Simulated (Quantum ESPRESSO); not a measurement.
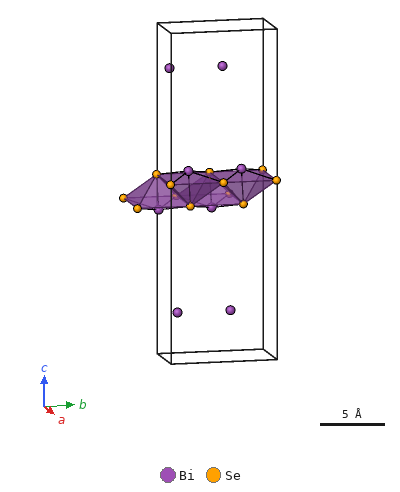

*The input geometry (polyhedral view of the 1 × 2 repeat of the cell, with the vacuum cut short, seen slightly off an axis; polyhedra are completed across the faces of the cell). An atom can appear more than once, as a periodic image.*

# Bi$_{2}$Se: geometry relaxation (part 1 of 3)

Bi$_{2}$Se (slab, 6 atoms in the cell), computed with Kohn-Sham DFT of a periodic cell, PW91, GBRV 1.5 PBE, no spin polarisation (Quantum ESPRESSO 7.5).

The structure derives from an entry of the Crystallography Open Database.

## Input
```
&CONTROL
  calculation = 'relax'
  prefix = 'pwscf'
  outdir = './tmp'
  pseudo_dir = './pseudo'
  tprnfor = .true.
  disk_io = 'low'
  nstep = 30
  forc_conv_thr = 0.001
  etot_conv_thr = 0.0001
  max_seconds = 2720
/
&SYSTEM
  ibrav = 0
  nat = 6
  ntyp = 4
  ecutwfc = 40
  ecutrho = 200
  nbnd = 48
  input_dft = 'pw91'
  occupations = 'smearing'
  smearing = 'gaussian'
  degauss = 0.01469973
/
&ELECTRONS
  conv_thr = 1.2d-07
  electron_maxstep = 150
  mixing_beta = 0.3
  mixing_mode = 'local-TF'
  tqr = .true.
/
&IONS
  upscale = 10
  ion_dynamics = 'bfgs'
/
ATOMIC_SPECIES
Bi   208.9804 bi_pbe_v1.uspp.F.UPF
Se    78.9710 se_pbe_v1.uspp.F.UPF
Bi9  208.9804 bi_pbe_v1.uspp.F.UPF
Se9   78.9710 se_pbe_v1.uspp.F.UPF
CELL_PARAMETERS angstrom
   4.2553693368    0.0000000000    0.0000000000
   0.2110064524    4.2501346413    0.0000000000
   0.0000000000    0.0000000000   34.4981279000
ATOMIC_POSITIONS crystal
Bi9    0.3035169926    0.3035169926    0.2174031015  0 0 0
Bi9    0.0214351598    0.0214351598    0.4508325189  0 0 0
Se9    0.4968376873    0.4968376873    0.4677856787  0 0 0
Se     0.9905905412    0.9905905412    0.5322143213
Bi     0.4659930687    0.4659930687    0.5491674811
Bi     0.1839112359    0.1839112359    0.7825968985
K_POINTS automatic
3 3 1 0 0 0
```

Run as:
```bash
OMP_NUM_THREADS=1 mpirun -n 2 pw.x -in pw.in > pw.out
```

## Output
```
This program is part of the open-source Quantum ESPRESSO suite
     for quantum simulation of materials; please cite
         "P. Giannozzi et al., J. Phys.:Condens. Matter 21 395502 (2009);
         "P. Giannozzi et al., J. Phys.:Condens. Matter 29 465901 (2017);
         "P. Giannozzi et al., J. Chem. Phys. 152 154105 (2020);
          URL
     in publications or presentations arising from this work. More details at

     IMPORTANT: XC functional enforced from input :
     Exchange-correlation= PW91
                           (   1   4   2   2   0   0   0)
     Any further DFT definition will be discarded
     Please, verify this is what you really want

     Subspace diagonalization in iterative solution of the eigenvalue problem:
     a serial algorithm will be used

     --------------------
     sticks:   dense  smooth     PW     G-vecs:    dense   smooth      PW
     Min         515     412    115               100457    71964   10725
     Max         516     413    116               100458    71975   10752
     Sum        1031     825    231               200915   143939   21477

     Using Slab Decomposition

     bravais-lattice index     =            0
     lattice parameter (alat)  =       8.0415  a.u.
     unit-cell volume          =    4210.4845 (a.u.)^3
     number of atoms/cell      =            6
     number of atomic types    =            4
     number of electrons       =        72.00
     number of Kohn-Sham states=           48
     kinetic-energy cutoff     =      40.0000  Ry
     charge density cutoff     =     200.0000  Ry
     scf convergence threshold =      1.2E-07
     mixing beta               =       0.3000
     number of iterations used =            8  local-TF  mixing
     energy convergence thresh.=      1.0E-04
     force convergence thresh. =      1.0E-03
     Exchange-correlation= PW91
                           (   1   4   2   2   0   0   0)
     nstep                     =           30

     celldm(1)=   8.041483  celldm(2)=   0.000000  celldm(3)=   0.000000
     celldm(4)=   0.000000  celldm(5)=   0.000000  celldm(6)=   0.000000

     crystal axes: (cart. coord. in units of alat)
               a(1) = (   1.000000   0.000000   0.000000 )
               a(2) = (   0.049586   0.998770   0.000000 )
               a(3) = (   0.000000   0.000000   8.106964 )

     reciprocal axes: (cart. coord. in units 2 pi/alat)
               b(1) = (  1.000000 -0.049647  0.000000 )
               b(2) = (  0.000000  1.001232  0.000000 )
               b(3) = (  0.000000  0.000000  0.123351 )

     PseudoPot. # 1 for Bi read from file:
     bi_pbe_v1.uspp.F.UPF
     Pseudo is Ultrasoft + core correction, Zval = 15.0
     Generated by new atomic code, or converted to UPF format
     Using radial grid of  899 points,  6 beta functions with:
                l(1) =   0
                l(2) =   0
                l(3) =   1
                l(4) =   1
                l(5) =   2
                l(6) =   2
     Q(r) pseudized with  6 coefficients,  rinner =    1.000   1.000   1.000
                                                       1.000   1.000

     PseudoPot. # 2 for Se read from file:
     se_pbe_v1.uspp.F.UPF
     Pseudo is Ultrasoft + core correction, Zval =  6.0
     Generated by new atomic code, or converted to UPF format
     Using radial grid of  877 points,  6 beta functions with:
                l(1) =   0
                l(2) =   0
                l(3) =   1
                l(4) =   1
                l(5) =   2
                l(6) =   2
     Q(r) pseudized with  8 coefficients,  rinner =    1.300   1.300   1.300
                                                       1.300   1.300

     PseudoPot. # 3 for Bi read from file:
     bi_pbe_v1.uspp.F.UPF
     Pseudo is Ultrasoft + core correction, Zval = 15.0
     Generated by new atomic code, or converted to UPF format
     Using radial grid of  899 points,  6 beta functions with:
                l(1) =   0
                l(2) =   0
                l(3) =   1
                l(4) =   1
                l(5) =   2
                l(6) =   2
     Q(r) pseudized with  6 coefficients,  rinner =    1.000   1.000   1.000
                                                       1.000   1.000

     PseudoPot. # 4 for Se read from file:
     se_pbe_v1.uspp.F.UPF
     Pseudo is Ultrasoft + core correction, Zval =  6.0
     Generated by new atomic code, or converted to UPF format
     Using radial grid of  877 points,  6 beta functions with:
                l(1) =   0
                l(2) =   0
                l(3) =   1
                l(4) =   1
                l(5) =   2
                l(6) =   2
     Q(r) pseudized with  8 coefficients,  rinner =    1.300   1.300   1.300
                                                       1.300   1.300

     atomic species   valence    mass     pseudopotential
     Bi               15.00   208.98040     Bi( 1.00)
     Se                6.00    78.97100     Se( 1.00)
     Bi9              15.00   208.98040     Bi( 1.00)
     Se9               6.00    78.97100     Se( 1.00)

     No symmetry found

   Cartesian axes

     site n.     atom                  positions (alat units)
         1        Bi9    tau(   1) = (   0.3185672   0.3031436   1.7624792  )
         2        Bi9    tau(   2) = (   0.0224980   0.0214088   3.6548832  )
         3        Se9    tau(   3) = (   0.5214738   0.4962265   3.7923219  )
         4        Se     tau(   4) = (   1.0397099   0.9893720   4.3146426  )
         5        Bi     tau(   5) = (   0.4890998   0.4654198   4.4520812  )
         6        Bi     tau(   6) = (   0.1930306   0.1836850   6.3444852  )

     number of k points=     5  Gaussian smearing, width (Ry)=  0.0147
                       cart. coord. in units 2pi/alat
        k(    1) = (   0.0000000   0.0000000   0.0000000), wk =   0.2222222
        k(    2) = (   0.0000000   0.3337439   0.0000000), wk =   0.4444444
        k(    3) = (   0.3333333  -0.0165490   0.0000000), wk =   0.4444444
        k(    4) = (   0.3333333   0.3171949   0.0000000), wk =   0.4444444
        k(    5) = (   0.3333333  -0.3502929   0.0000000), wk =   0.4444444

     Dense  grid:   200915 G-vectors     FFT dimensions: (  40,  40, 300)

     Smooth grid:   143939 G-vectors     FFT dimensions: (  36,  36, 270)
     Real space treatment of Q(r)

     Check: negative core charge=   -0.000006

     Initializing real-space augmentation for DENSE grid
     Message from routine real_space_q:
     integrated real space q too different from target q
     Largest difference:   0.000425 for atom type # 1

     Initial potential from superposition of free atoms

     starting charge      67.9997, renormalised to      72.0000

     negative rho (up, down):  1.815E-01 0.000E+00
     Starting wfcs are   44 randomized atomic wfcs +    4 random wfcs

     Self-consistent Calculation

     iteration #  1     ecut=    40.00 Ry     beta= 0.30
     Davidson diagonalization with overlap
     ethr =  1.00E-02,  avg # of iterations = 13.6

     negative rho (up, down):  2.651E-01 0.000E+00

     total energy              =    -834.19940456 Ry
     estimated scf accuracy    <     343.43568604 Ry

     iteration #  2     ecut=    40.00 Ry     beta= 0.30
     Davidson diagonalization with overlap
     ethr =  1.00E-02,  avg # of iterations =  1.0

     negative rho (up, down):  1.110E+00 0.000E+00

     total energy              =    -818.74782006 Ry
     estimated scf accuracy    <     253.86071652 Ry

     iteration #  3     ecut=    40.00 Ry     beta= 0.30
     Davidson diagonalization with overlap
     ethr =  1.00E-02,  avg # of iterations =  9.6

     negative rho (up, down):  6.918E-01 0.000E+00

     total energy              =    -829.74535113 Ry
     estimated scf accuracy    <      11.28102851 Ry

     iteration #  4     ecut=    40.00 Ry     beta= 0.30
     Davidson diagonalization with overlap
     ethr =  1.00E-02,  avg # of iterations =  1.0

     negative rho (up, down):  8.228E-01 0.000E+00

     total energy              =    -830.23183483 Ry
     estimated scf accuracy    <       2.58523878 Ry

     iteration #  5     ecut=    40.00 Ry     beta= 0.30
     Davidson diagonalization with overlap
     ethr =  3.59E-03,  avg # of iterations =  1.0

     negative rho (up, down):  2.333E-01 0.000E+00

     total energy              =    -828.95649534 Ry
     estimated scf accuracy    <       3.37842675 Ry

     iteration #  6     ecut=    40.00 Ry     beta= 0.30
     Davidson diagonalization with overlap
     ethr =  3.59E-03,  avg # of iterations =  5.0

     negative rho (up, down):  2.296E-01 0.000E+00

     total energy              =    -829.38163748 Ry
     estimated scf accuracy    <       0.97128599 Ry

     iteration #  7     ecut=    40.00 Ry     beta= 0.30
     Davidson diagonalization with overlap
     ethr =  1.35E-03,  avg # of iterations =  1.4

     negative rho (up, down):  1.951E-01 0.000E+00

     total energy              =    -829.31817397 Ry
     estimated scf accuracy    <       0.49624105 Ry

     iteration #  8     ecut=    40.00 Ry     beta= 0.30
     Davidson diagonalization with overlap
     ethr =  6.89E-04,  avg # of iterations =  1.8

     negative rho (up, down):  1.887E-01 0.000E+00

     total energy              =    -829.31190094 Ry
     estimated scf accuracy    <       0.35582454 Ry

     iteration #  9     ecut=    40.00 Ry     beta= 0.30
     Davidson diagonalization with overlap
     ethr =  4.94E-04,  avg # of iterations =  1.2

     negative rho (up, down):  1.931E-01 0.000E+00

     total energy              =    -829.30508580 Ry
     estimated scf accuracy    <       0.21762835 Ry

     iteration # 10     ecut=    40.00 Ry     beta= 0.30
     Davidson diagonalization with overlap
     ethr =  3.02E-04,  avg # of iterations =  3.0

     negative rho (up, down):  1.765E-01 0.000E+00

     total energy              =    -829.28398194 Ry
     estimated scf accuracy    <       0.22427116 Ry

[... 241 further cycles ...]
     iteration #  8     ecut=    40.00 Ry     beta= 0.30
     Davidson diagonalization with overlap
     ethr =  2.20E-11,  avg # of iterations =  3.6

     negative rho (up, down):  1.734E-01 0.000E+00

     End of self-consistent calculation

          k = 0.0000 0.0000 0.0000 ( 17919 PWs)   bands (ev):

   -23.9619 -23.9567 -23.9224 -23.9210 -23.9075 -23.9065 -23.8976 -23.8653
   -23.8427 -23.8381 -23.0590 -23.0560 -23.0203 -23.0169 -22.9879 -22.9837
   -22.8415 -22.8397 -22.8305 -22.8294 -15.1283 -14.0569 -10.7743 -10.5489
   -10.5473  -9.7388  -5.0823  -4.6594  -4.1989  -3.6881  -3.2410  -1.9095
    -1.4060  -1.0005  -0.9980   1.1442   1.1450   1.2832   1.2838   1.2902
     1.7292   1.7554   2.5720   2.7635   2.8170   2.8800   3.5271   3.6495

          k = 0.0000 0.3337 0.0000 ( 17967 PWs)   bands (ev):

   -23.9637 -23.9531 -23.9244 -23.9134 -23.9092 -23.9025 -23.8983 -23.8662
   -23.8419 -23.8349 -23.0562 -23.0533 -23.0217 -23.0182 -22.9892 -22.9850
   -22.8335 -22.8334 -22.8314 -22.8305 -14.5097 -13.6826 -11.6997 -10.8777
   -10.3364 -10.3346  -4.7786  -3.7038  -3.6434  -3.0212  -2.8402  -2.3116
    -1.1088  -1.1087  -0.8172  -0.5801  -0.5766  -0.5080   0.1661   0.4993
     1.1173   1.3158   1.4961   1.4969   3.5422   3.7774   4.4416   4.5484

          k = 0.3333-0.0165 0.0000 ( 17967 PWs)   bands (ev):

   -23.9637 -23.9531 -23.9244 -23.9134 -23.9092 -23.9025 -23.8983 -23.8662
   -23.8419 -23.8349 -23.0562 -23.0533 -23.0217 -23.0182 -22.9892 -22.9850
   -22.8335 -22.8334 -22.8314 -22.8305 -14.5097 -13.6826 -11.6997 -10.8777
   -10.3364 -10.3346  -4.7786  -3.7038  -3.6434  -3.0212  -2.8402  -2.3116
    -1.1088  -1.1087  -0.8172  -0.5801  -0.5766  -0.5080   0.1661   0.4993
     1.1173   1.3158   1.4961   1.4969   3.5422   3.7774   4.4416   4.5484

          k = 0.3333 0.3172 0.0000 ( 18014 PWs)   bands (ev):

   -23.9750 -23.9418 -23.9251 -23.9160 -23.9107 -23.9054 -23.8902 -23.8647
   -23.8435 -23.8317 -23.0534 -23.0505 -23.0229 -23.0194 -22.9907 -22.9865
   -22.8361 -22.8350 -22.8240 -22.8222 -14.1150 -13.4651 -11.5194 -10.8616
   -10.1353 -10.1335  -5.9644  -4.9100  -4.7376  -4.2082  -3.7589  -2.8827
    -0.7849  -0.7847  -0.6535  -0.5534  -0.5530  -0.2057  -0.2049   0.8870
     1.1692   1.6663   2.3182   2.6795   4.1957   4.4731   4.9534   5.1371

          k = 0.3333-0.3503 0.0000 ( 18059 PWs)   bands (ev):

   -23.9740 -23.9418 -23.9253 -23.9144 -23.9107 -23.9058 -23.8903 -23.8650
   -23.8435 -23.8318 -23.0534 -23.0505 -23.0230 -23.0195 -22.9907 -22.9865
   -22.8361 -22.8350 -22.8241 -22.8222 -13.9307 -13.5357 -11.5863 -11.1927
   -10.1301 -10.1283  -5.8437  -4.7932  -4.4686  -4.0297  -3.7074  -2.9293
    -0.7762  -0.7760  -0.6709  -0.6706  -0.5519  -0.1830  -0.1823   0.7022
     1.4869   1.7858   1.9721   2.3445   4.3425   4.6197   5.0087   5.2508

     the Fermi energy is    -0.5567 ev

!    total energy              =    -829.27414312 Ry
     estimated scf accuracy    <          7.1E-09 Ry
     smearing contrib. (-TS)   =      -0.02349122 Ry
     internal energy E=F+TS    =    -829.25065190 Ry
```

The PW91 relaxation behind this (6 atoms in its input) needed 22 min on 2 MPI ranks of Arm Neoverse V1. The host was shared with other jobs.
